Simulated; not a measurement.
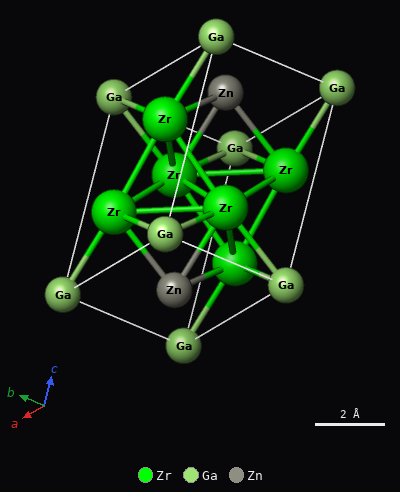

Figure 1. The input geometry (ball-and-stick view of the reduced cell, seen at an oblique angle). An atom can appear more than once, as a periodic image.

# Single-point calculation, with input and output: Zr₄ZnGa

System: Zr₄ZnGa (defect cell, 6 atoms in the cell).
Method: DFT, LDA, all-electron LAPW, scalar-relativistic, no spin polarisation.

The structure derives from a Materials Project entry. It belongs to a series of runs on one base structure; here: atom 5 (Zn) replaced by Ga, LAPW.

**What the program printed**
```
LAPW: plane waves up to 7.372 Å⁻¹, error target 1.0e-3 eV per atom; small_component_spin mean_spin; Zn in spheres of 1.476 Å, 20 of its electrons in bands, Dirac shells []; Ga in spheres of 1.476 Å, 21 of its electrons in bands, Dirac shells []; Zr in spheres of 1.446 Å, 28 of its electrons in bands, Dirac shells [] (how accurate: hamiltonian.pseudopotentials.lapw.basis_error, Limitations)
Engine: dft, x86_64-unknown-linux-gnu
Pseudopotentials: kind: all_electron
Pseudopotential: Zr, LAPW, valence charge 28, lapw/all_electron/scalar/gaussian/Zr, Koelling and Harmon's equation, gaussian nucleus
Pseudopotential: Ga, LAPW, valence charge 21, lapw/all_electron/scalar/gaussian/Ga, Koelling and Harmon's equation, gaussian nucleus
Pseudopotential: Zn, LAPW, valence charge 20, lapw/all_electron/scalar/gaussian/Zn, Koelling and Harmon's equation, gaussian nucleus
Functional definition: SPW92
  exchange = slater_x
  correlation = pw_c
Crystal: 6 atoms, lattice volume = 122.539 Å³
Basis set: ecut = 207.04668583199305 eV, 823 PW (Γ), FFT grids on a1+a2+a3, a2, −a1+a2, exchange–correlation at level 2
Bands: 92, of which v1, the nominal top of the filled ones, is band 77 counted from 1 (76 counted from 0)
Symmetry: 8 space group operations
Space group: Cmmm (ITA 65), of the structure as read, at distance tolerance 5.0e-5 Å
k-points: 105 of 512
Non-local potential: Zr, projectors of the file, none
Non-local potential: Ga, projectors of the file, none
Non-local potential: Zn, projectors of the file, none
Initial density: superposition of atomic densities (chi_scale 0.1, normalization cell, long waves kept (reshape's long-wave potential 0.03 eV rms))
Initial wavefunctions: plane waves of lowest kinetic energy (no species holds an atomic orbital)
Functional: x = slater, c = lda
iter 1 solved again at ethr=1.69e-3 eV; its pass at ethr=1.00e-1 eV (dr2=2.59e0 eV) is discarded
SCF iter   1: F=—  HF=-492910.650202 eV  |F-HF|=—  |Δ(HF+E_count)|=         —  Δρ=2.59e-2  dr2=2.59e0  ethr=1.69e-3  ⟨swp⟩=2.0  Hψ=59539  notcnv=0
preconditioner: auto → Kerker (q_TF=auto, 2.831 Å⁻¹)  [metal: Δε(μ)=0.004 eV  Ē_g=16.121 eV  σ=0.082 eV  W_gap=0.01  n_scr=42 (ndim 8)  ℏωp=27.0 eV  f_vac=0.000  D(μ)=5.54/eV (n_scr^D=42)]
SCF iter   2: F=—  HF=-492909.994003 eV  |F-HF|=—  |Δ(HF+E_count)|=   6.56e-1  Δρ=1.51e-2  dr2=7.54e-1  ethr=1.69e-3  ⟨swp⟩=2.0  Hψ=29341  notcnv=0
SCF iter   3: F=—  HF=-492909.535987 eV  |F-HF|=—  |Δ(HF+E_count)|=   4.58e-1  Δρ=1.34e-2  dr2=7.79e-1  ethr=4.93e-4  ⟨swp⟩=2.0  Hψ=29173  notcnv=0
SCF iter   4: F=—  HF=-492909.398168 eV  |F-HF|=—  |Δ(HF+E_count)|=   1.38e-1  Δρ=7.57e-3  dr2=2.49e-1  ethr=4.93e-4  ⟨swp⟩=2.0  Hψ=26235  notcnv=0
SCF iter   5: F=—  HF=-492909.352782 eV  |F-HF|=—  |Δ(HF+E_count)|=         —  Δρ=2.90e-3  dr2=3.32e-2  ethr=1.63e-4  ⟨swp⟩=2.0  Hψ=30016  notcnv=0
the basis was enlarged: its passes take 595.4 KiB over the memory plan, 2 of 2 planned eigensolver slots
iter 6 solved again at ethr=1.28e-6 eV; its pass at ethr=2.17e-5 eV (dr2=1.96e-3 eV) is discarded
SCF iter   6: F=—  HF=-492909.339855 eV  |F-HF|=—  |Δ(HF+E_count)|=   1.29e-2  Δρ=1.00e-3  dr2=1.96e-3  ethr=1.28e-6  ⟨swp⟩=2.0  Hψ=49136  notcnv=0
SCF iter   7: F=—  HF=-492909.339475 eV  |F-HF|=—  |Δ(HF+E_count)|=   3.80e-4  Δρ=5.61e-4  dr2=6.73e-4  ethr=1.28e-6  ⟨swp⟩=2.0  Hψ=29153  notcnv=0
SCF iter   8: F=—  HF=-492909.339401 eV  |F-HF|=—  |Δ(HF+E_count)|=   7.41e-5  Δρ=2.29e-4  dr2=1.58e-4  ethr=4.40e-7  ⟨swp⟩=2.0  Hψ=29152  notcnv=0
SCF iter   9: F=—  HF=-492909.339390 eV  |F-HF|=—  |Δ(HF+E_count)|=   1.05e-5  Δρ=1.38e-4  dr2=8.22e-5  ethr=1.03e-7  ⟨swp⟩=2.0  Hψ=29154  notcnv=0
SCF iter  10: F=—  HF=-492909.339372 eV  |F-HF|=—  |Δ(HF+E_count)|=   1.83e-5  Δρ=4.53e-5  dr2=6.40e-6  ethr=5.37e-8  ⟨swp⟩=2.0  Hψ=29151  notcnv=0
SCF iter  11: F=—  HF=-492909.339371 eV  |F-HF|=—  |Δ(HF+E_count)|=   1.45e-6  Δρ=2.10e-5  dr2=8.82e-7  ethr=4.18e-9  ⟨swp⟩=2.0  Hψ=29152  notcnv=0
SCF iter  12: F=—  HF=-492909.339371 eV  |F-HF|=—  |Δ(HF+E_count)|=   7.35e-8  Δρ=5.86e-6  dr2=9.60e-8  ethr=5.76e-10  ⟨swp⟩=2.0  Hψ=29153  notcnv=0
SCF iter  13: F=—  HF=-492909.339370 eV  |F-HF|=—  |Δ(HF+E_count)|=   1.87e-7  Δρ=3.42e-6  dr2=2.32e-8  ethr=6.27e-11  ⟨swp⟩=3.0  Hψ=29650  notcnv=0
SCF iter  14: F=-492909.339370 eV  HF=-492909.339370 eV  |F-HF|=5.24e-9  |Δ(HF+E_count)|=   2.76e-8  Δρ=1.97e-6  dr2=7.09e-9  ethr=1.85e-11 (applied; sched 1.52e-11)  ⟨swp⟩=2.0  Hψ=29151  notcnv=0
SCF 1 converged in 14 iterations: F = -492909.339370 eV  dr2 = 7.09e-9
```

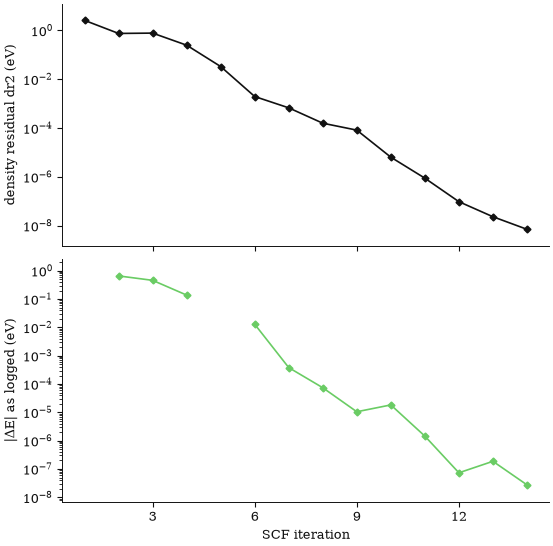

Figure 2. Convergence of the self-consistent field: density residual dr2 and size of the energy change against the SCF iteration. The residual falls almost steadily, with no more than small rises.

```
SCF converged after 14 iterations
Free energy (F): -492909.339370 eV
Harris-Foulkes:  -492909.339370 eV  (|F-HF|=5.24e-9)
Internal energy: -492909.214204 eV  (E = F + TS)
E sigma→0 (E₀):  -492909.276787 eV
Entropy (-TS):   -0.125166 eV (-20.861 meV/atom)
Fermi energy:    15.160515 eV
--- Per-component energies (eV) ---
  E_band       = -14773.044928
  E_kinetic    = 507545.738803
  E_xc         = -15870.479691
  E_electrostatic = -984584.473316  (all electrons and nuclei)
  E_smearing   = -0.125166  (= −TS)
  E_closure    = 0.000000  (closes the sum)
  E_atoms      = -492869.946360  (free atoms, spherical and without spin; not in F)
  Σ components = -492909.339370   (vs F -492909.339370, Δ=0.00e0)
  Basis errors (estimates in eV, not in F): energy 2.4e-4 per atom: plane waves 2.1e-4 (1.1e-4 summed), levels above the bands 2.1e-30, relativity 4.2e-9, radial functions 3.3e-5, core shells 2.8e-7; eigenvalues (radial functions only) 9.4e-7; not estimated: angular momenta, meshes, grids; target (lapw.basis_error) 1.0e-3; muffin-tin radii Zn 1.476 Å, Ga 1.476 Å, Zr 1.446 Å
--- Forces (eV/Å), atoms counted from 1 ---
  atom   1  Zr     0.00000000     0.00000000     0.00186201
  atom   2  Zr    -0.00000000     0.00000000     0.01522332
  atom   3  Zr     0.00000000     0.00000000    -0.00186201
  atom   4  Zr     0.00000000     0.00000000    -0.01522332
  atom   5  Ga    -0.00000000    -0.00000000     0.00000000
  atom   6  Zn     0.00000000     0.00000000     0.00000000
  max |Σ_I F_I| component: 3.47e-18 eV/Å
--- Stress (GPa, compression-positive) ---
       -5.831169       0.011702       0.000000
        0.011702      -5.831169       0.000000
        0.000000       0.000000      -5.849613
  P = ⅓ Tr σ = -5.8373 GPa (-58.373 kbar)
--- Band table (eV; the first three rows and the last of 105) ---
  k-point 0: bands = ["-295.9257", "-295.9257", "-295.9248", "-295.9248", "-295.9220", "-295.9220", "-295.9054", "-295.9054", "-295.9047", "-295.9047", "-295.8986", "-295.8986", "-153.7444", "-153.7444", "-153.7384", "-153.7384", "-153.7338", "-153.7338", "-153.7323", "-153.7323", "-153.7319", "-153.7319", "-153.7242", "-153.7242", "-153.7154", "-153.7154", "-153.7126", "-153.7126", "-153.7118", "-153.7118", "-153.7106", "-153.7106", "-127.1995", "-110.1047", "-78.4198", "-78.4197", "-78.4119", "-64.7272", "-64.7270", "-64.7074", "-33.5372", "-33.4219", "-33.4089", "-33.3972", "-11.8939", "-11.8929", "-11.8812", "-11.5648", "-11.5473", "-11.5330", "-11.4642", "-11.4548", "-11.4541", "-11.3165", "-11.2419", "-11.2410", "0.7214", "0.7266", "0.7271", "0.7576", "0.7633", "7.1031", "7.9631", "7.9977", "8.0004", "8.0560", "8.0572", "10.9993", "11.6785", "12.4614", "12.5356", "13.1568", "13.5406", "13.5723", "14.2768", "15.1738", "15.4758", "16.0477", "16.8305", "16.8353", "16.9768", "17.1883", "17.2258", "17.7351", "18.0591", "18.1431", "18.2842", "19.0963", "19.4827", "19.8381", "20.2978", "20.3376"]
  k-point 1: bands = ["-295.9257", "-295.9257", "-295.9248", "-295.9248", "-295.9220", "-295.9220", "-295.9054", "-295.9054", "-295.9047", "-295.9047", "-295.8986", "-295.8986", "-153.7444", "-153.7444", "-153.7384", "-153.7384", "-153.7338", "-153.7338", "-153.7323", "-153.7323", "-153.7319", "-153.7319", "-153.7242", "-153.7242", "-153.7154", "-153.7154", "-153.7126", "-153.7126", "-153.7118", "-153.7118", "-153.7106", "-153.7106", "-127.1995", "-110.1047", "-78.4198", "-78.4197", "-78.4119", "-64.7272", "-64.7270", "-64.7074", "-33.5325", "-33.4216", "-33.4137", "-33.3975", "-11.8883", "-11.8810", "-11.8657", "-11.5672", "-11.5653", "-11.5360", "-11.4840", "-11.4709", "-11.4222", "-11.2971", "-11.2639", "-11.2528", "0.7216", "0.7262", "0.7265", "0.7576", "0.7640", "7.2170", "7.9634", "7.9968", "7.9971", "8.0507", "8.0673", "10.7665", "11.8126", "12.6664", "12.7475", "13.2334", "13.5758", "13.6328", "14.3182", "15.1184", "15.2094", "16.0095", "16.4361", "16.6231", "16.7512", "17.2164", "17.3879", "17.5506", "18.3090", "18.3503", "18.6170", "18.8475", "18.9791", "19.3466", "19.9962", "21.4040"]
  k-point 2: bands = ["-295.9257", "-295.9257", "-295.9248", "-295.9248", "-295.9220", "-295.9220", "-295.9054", "-295.9054", "-295.9047", "-295.9047", "-295.8986", "-295.8986", "-153.7444", "-153.7444", "-153.7384", "-153.7384", "-153.7338", "-153.7338", "-153.7323", "-153.7323", "-153.7319", "-153.7319", "-153.7242", "-153.7242", "-153.7154", "-153.7154", "-153.7126", "-153.7126", "-153.7118", "-153.7118", "-153.7106", "-153.7106", "-127.1995", "-110.1047", "-78.4198", "-78.4197", "-78.4119", "-64.7272", "-64.7270", "-64.7074", "-33.5190", "-33.4272", "-33.4208", "-33.3981", "-11.8707", "-11.8535", "-11.8211", "-11.6072", "-11.5623", "-11.5382", "-11.5183", "-11.5040", "-11.3610", "-11.3241", "-11.2862", "-11.2691", "0.7220", "0.7240", "0.7263", "0.7575", "0.7658", "7.5323", "7.9649", "7.9887", "7.9957", "8.0381", "8.0947", "10.3002", "12.1913", "13.0167", "13.3171", "13.4505", "13.5728", "13.8917", "14.4272", "14.6556", "14.9414", "15.8247", "16.2519", "16.2998", "16.5436", "16.6632", "17.2603", "17.3354", "17.7779", "18.3767", "18.5408", "18.6289", "19.3453", "19.5007", "19.5317", "22.1620"]
  k-point 104: bands = ["-295.9257", "-295.9257", "-295.9248", "-295.9248", "-295.9220", "-295.9220", "-295.9054", "-295.9054", "-295.9047", "-295.9047", "-295.8986", "-295.8986", "-153.7444", "-153.7444", "-153.7384", "-153.7384", "-153.7338", "-153.7338", "-153.7323", "-153.7323", "-153.7319", "-153.7319", "-153.7242", "-153.7242", "-153.7154", "-153.7154", "-153.7126", "-153.7126", "-153.7118", "-153.7118", "-153.7106", "-153.7106", "-127.1995", "-110.1047", "-78.4198", "-78.4197", "-78.4119", "-64.7272", "-64.7270", "-64.7074", "-33.4764", "-33.4555", "-33.4269", "-33.4062", "-11.7695", "-11.7505", "-11.6992", "-11.6870", "-11.6689", "-11.6653", "-11.4385", "-11.4239", "-11.4012", "-11.3682", "-11.3474", "-11.3306", "0.7212", "0.7240", "0.7262", "0.7573", "0.7667", "7.9741", "7.9775", "7.9935", "8.0194", "8.0525", "8.5241", "9.8344", "12.2838", "12.6003", "13.6257", "13.7166", "13.7261", "14.0739", "14.5700", "14.6085", "14.7114", "14.9182", "16.1901", "16.2346", "16.4744", "16.6275", "17.0075", "17.0842", "17.4047", "17.4708", "19.2137", "19.3462", "19.4365", "19.4397", "20.3192", "20.7453"]
```

This output came from the following input.

**Input file**
```yaml
crystal:
  lattice:
    - [-1.64365046, 1.64365046, 5.669754]
    - [1.64365046, -1.64365046, 5.669754]
    - [3.28730092, 3.28730092, -11.339508]
  atoms:
    - { symbol: Zr, position: [0.65613787, 0.65613787, 0.0] }
    - { symbol: Zr, position: [0.65613787, 0.65613787, 0.5] }
    - { symbol: Zr, position: [0.34386213, 0.34386213, 0.0] }
    - { symbol: Zr, position: [0.34386213, 0.34386213, 0.5] }
    - { symbol: Ga, position: [0.0, 0.0, 0.0] }
    - { symbol: Zn, position: [0.0, 0.0, 0.5] }
kpoints:
  mp_grid: { grid: [8, 8, 8] }
scf:
  occupations: { method: fermi_dirac, width: 0.0816 }
hamiltonian:
  xc: lda
  pseudopotentials: { kind: all_electron, lapw: { basis_error: 0.001 } }
output:
  forces: true
  stress: true
  eigenvalues: true
```

Run as:
```bash
dft run input.yaml --threads 2 --pin off --max-ram 5120MiB --backend cpu --events-out ev --progress --plain --runs-dir out
```

**Summary**

| quantity | value |
| --- | --- |
| outcome | converged |
| electrons in bands (core shells apart) | 153 |
| free energy | −492909.3394 eV |
| Fermi energy | 15.161 eV |
| pressure | −5.84 GPa |
| largest force (length of the vector) | 0.015 eV/Å |
| hardware | 2 threads of Intel Xeon (Sapphire Rapids), 64 GiB of memory available, shared host |
| wall time | 2 min (CPU time 4 min) |
| peak memory | 1.8 GiB |
